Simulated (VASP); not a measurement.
# GaAs (F-43m): a series in biaxial strain in the (001) plane, part 2 of 2

Strain engineering needs slopes: what does biaxial strain in the (001) plane do to the lattice and the band edges of GaAs?

VASP 6.6.1, plane waves and PAW; the level of theory is named at each step.

So far. Step 5 (Band edges, LDA): The run ends at a pressure of -1.54 GPa.

## Step 6: The table

LASPH is off in runs at LDA and on in runs at HSE06.

Hybrid runs start from orbitals of a short LDA run, not shown.

Runs beyond LDA use the data sets made with LDA; this shifts their levels slightly, and their total energies have another zero.

The other members went through these steps as far as the tables show, with the same cutoff and, step by step, the same mesh; 35 runs are not shown. The session took 8.1 core hours (wall time by ranks) on a shared machine.

```
in-plane strain (%)  strain along the normal (%)  in-plane stress, tension positive (GPa)  energy above the unstrained row (meV/atom)  gap on the mesh, LDA (eV)
             -2.000                        1.795                                   -2.616                                       7.265                      0.594
             -1.000                        0.905                                   -1.257                                       1.839                      0.555
             -0.500                        0.449                                   -0.617                                       0.484                      0.535
                  0                        0.000                                    0.007                                       0.000                      0.512
              0.500                       -0.459                                    0.604                                       0.360                      0.433
              1.000                       -0.924                                    1.177                                       1.519                      0.356
              2.000                       -1.859                                    2.266                                       6.164                      0.205
```

Slopes at zero strain, from cubics through all rows: strain ratio -0.913, stress over strain 122 GPa. For a cubic crystal strained in (001) the ratio is −2C₁₂/C₁₁.

Band edges at HSE06, counted from the valence-band top at Γ, with one row partly withheld:

```
in-plane strain (%)  gap (eV)  conduction band at Γ (eV)  Δ or X valley along z (eV)  Δ or X valley along x (eV)  L valley along [111] (eV)  L valley along [-111] (eV)  second valence level below the top (eV)  third valence level below the top (eV)
             -2.000     1.738                      1.738                       2.107                       1.802                      1.831                       1.831                                    0.000                                   0.252
             -1.000         ?                          ?                       2.072                       1.916                      1.859                       1.859                                    0.000                                   0.122
             -0.500     1.665                      1.665                       2.053                       1.972                      1.867                       1.867                                    0.000                                   0.059
                  0     1.638                      1.638                       2.026                       2.026                      1.869                       1.869                                    0.000                                   0.000
              0.500     1.552                      1.552                       1.944                       2.022                      1.811                       1.811                                    0.058                                   0.058
              1.000     1.467                      1.467                       1.861                       2.020                      1.750                       1.750                                    0.114                                   0.114
              2.000     1.299                      1.299                       1.697                       2.021                      1.625                       1.625                                    0.220                                   0.220
```

Conduction masses, in electron masses:

```
in-plane strain (%)  conduction mass at Γ, along the axis  conduction mass at Γ, across it  L [111] mass, longitudinal  L [111] mass, transverse along [1-10]
             -2.000                                 0.080                            0.077                       1.576                                  0.124
             -1.000                                 0.076                            0.074                       1.599                                  0.117
             -0.500                                 0.074                            0.073                       1.621                                  0.115
                  0                                 0.072                            0.072                       1.634                                  0.112
              0.500                                 0.069                            0.070                       1.633                                  0.110
              1.000                                 0.067                            0.069                       1.599                                  0.108
              2.000                                 0.062                            0.066                       1.573                                  0.104
```

Band edges at LDA, counted from the valence-band top at Γ:

```
in-plane strain (%)  gap (eV)  conduction band at Γ (eV)  Δ or X valley along z (eV)  Δ or X valley along x (eV)  L valley along [111] (eV)  L valley along [-111] (eV)  second valence level below the top (eV)  third valence level below the top (eV)
             -2.000     0.593                      0.593                       1.342                       1.040                      0.886                       0.886                                    0.000                                   0.241
             -1.000     0.553                      0.554                       1.303                       1.150                      0.915                       0.915                                    0.000                                   0.116
             -0.500     0.533                      0.533                       1.281                       1.205                      0.923                       0.923                                    0.000                                   0.057
                  0     0.510                      0.510                       1.258                       1.258                      0.928                       0.928                                    0.000                                   0.000
              0.500     0.431                      0.432                       1.178                       1.255                      0.874                       0.874                                    0.055                                   0.055
              1.000     0.354                      0.354                       1.098                       1.254                      0.820                       0.820                                    0.108                                   0.108
              2.000     0.203                      0.203                       0.940                       1.256                      0.707                       0.707                                    0.209                                   0.209
```

Conduction masses, in electron masses:

```
in-plane strain (%)  conduction mass at Γ, across it  L [111] mass, longitudinal  L [111] mass, transverse along [1-10]
             -2.000                            0.036                       1.703                                  0.106
             -1.000                            0.034                       1.740                                  0.102
             -0.500                            0.033                       1.748                                  0.101
                  0                            0.032                       1.741                                  0.099
              0.500                            0.031                       1.735                                  0.097
              1.000                            0.029                       1.729                                  0.096
              2.000                            0.027                       1.699                                  0.093
```

## Step 7: Working out the slope

The quantity to fit is the conduction level at Γ above the mean of the three top valence levels at HSE06: 1.822, 1.685, 1.638, 1.590, 1.543, 1.445 eV in the rows shown.

Fitting a parabola to the 6 known rows (e: strain in %) gives E = − 0.001010 e² − 0.09422 e + 1.638 in eV; the residuals are 2.0e-4 eV r.m.s.

At e = -1 this predicts 1.7311 eV.

## Step 8: Checking the prediction

The calculation gives 1.7312 eV, so the prediction is 0.0001 eV too low.

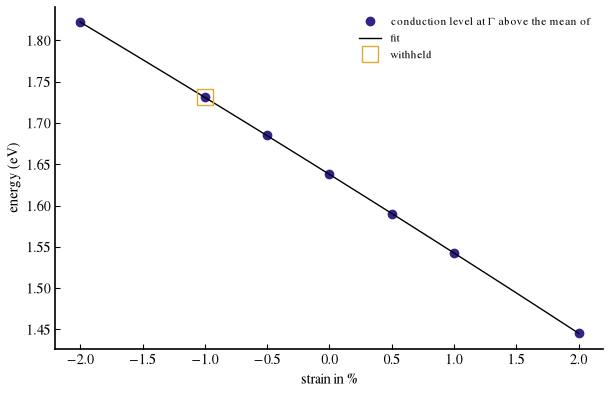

The rows, the fit and the withheld row.

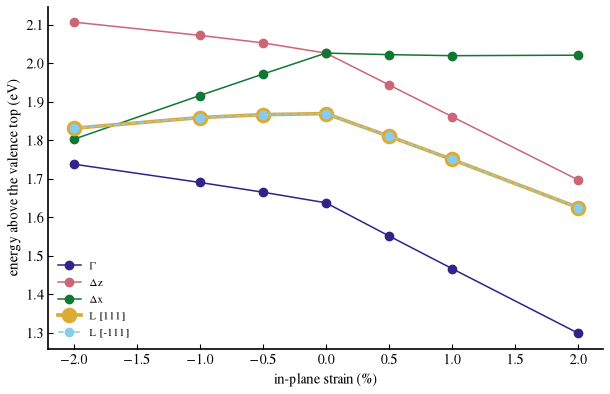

Conduction valleys at HSE06.

## Step 9: Outcome

```yaml
ratio_of_normal_to_in_plane_strain: -0.913
biaxial_modulus: 122 GPa
gap_of_the_unstrained_cell_hse06: 1.64 eV
gap_of_the_unstrained_cell_lda: 0.51 eV
slope_at_zero_strain_of_the_conduction_level_at_gamma_above_the_mean_of_the_three_top_valence_levels_hse06: -94 meV per %
error_of_the_predicted_row: -0.1 meV
valence_shear_potential_b_hse06: 2.05 eV
```

As a check, the curvature of the energy gives 122 GPa for the same modulus (energy per volume = M × strain²), 0 % from the slope of the stress. At HSE06 the lowest conduction valley is Γ throughout, and the gap runs between 1.30 and 1.74 eV. At LDA the lowest conduction valley is Γ throughout, and the gap runs between 0.20 and 0.59 eV. Without spin-orbit coupling the three valence levels split by 3|b| times the difference of the strains; the rows within 1 % give |b| = 2.05 eV. Hole masses are left out throughout, since the top bands are degenerate or cross in many series; of conduction masses, those of the Γ, L and (for Si and Ge under (001) strain) Δ valleys are kept where they change by under an eighth between rows. A measured gap of unstrained GaAs is 1.42 eV (arxiv:0805.2212, direct gap E0 at Gamma from PR, 300 K); the static gaps here belong to the lattice relaxed at LDA. HSE06 ran on a coarser mesh than the semilocal levels. Semilocal gaps are as a rule too small. Spin-orbit coupling is left out at HSE06 and LDA, so the valence splittings there lack it. Δ or X levels are the lowest on their line, refined by a parabola unless they lie at X; the gap is read from all points sampled and can differ from the lowest valley by some meV, or by tens of meV where strain moves the valence top off Γ. Temperature, zero-point motion and excitons are left out.

Measured cost of this study's runs, whether or not they are used above (VASP, GaAs, 2 atoms, cutoff 450 eV), on shared hosts:

| run | level | k-mesh | hardware | runs | wall time |
| --- | --- | --- | --- | --- | --- |
| cell relaxation | LDA | 9×9×9 | 16 MPI ranks of AMD EPYC 7R13 (Zen 3) | 2 | 7.4 to 16 s each |
| relaxation of atoms | LDA | 9×9×9 | 4 MPI ranks of AMD EPYC 7R13 (Zen 3) | 16 | 14 to 30 s each |
| SCF | LDA | 5×5×5 | 4 MPI ranks of AMD EPYC 7R13 (Zen 3) | 7 | 5.8 to 7.6 s each |
| SCF and bands | HSE06 | 5×5×5 | 4 MPI ranks of AMD EPYC 7R13 (Zen 3) | 7 | 14 to 18 min each |
| SCF and bands | LDA | 7×7×7 | 4 MPI ranks of AMD EPYC 7R13 (Zen 3) | 7 | 15 to 24 s each |

[Lines on the potential files, build, host, timing and source positions are cut from VASP's logs without a mark.]

[Logs are printed without paths, hosts, clocks, repeated set-up lines and the standing remarks that a program may print on its own settings, such as how far it seeks lower states.]

[Hosts, paths, dates, database ids (printed as entryN), source tags and the programs' standing remarks are cut or masked in the printed files.]

[In band tables of VASP the shares of atoms and orbitals are scaled to a sum of 1 inside the atoms' spheres.]
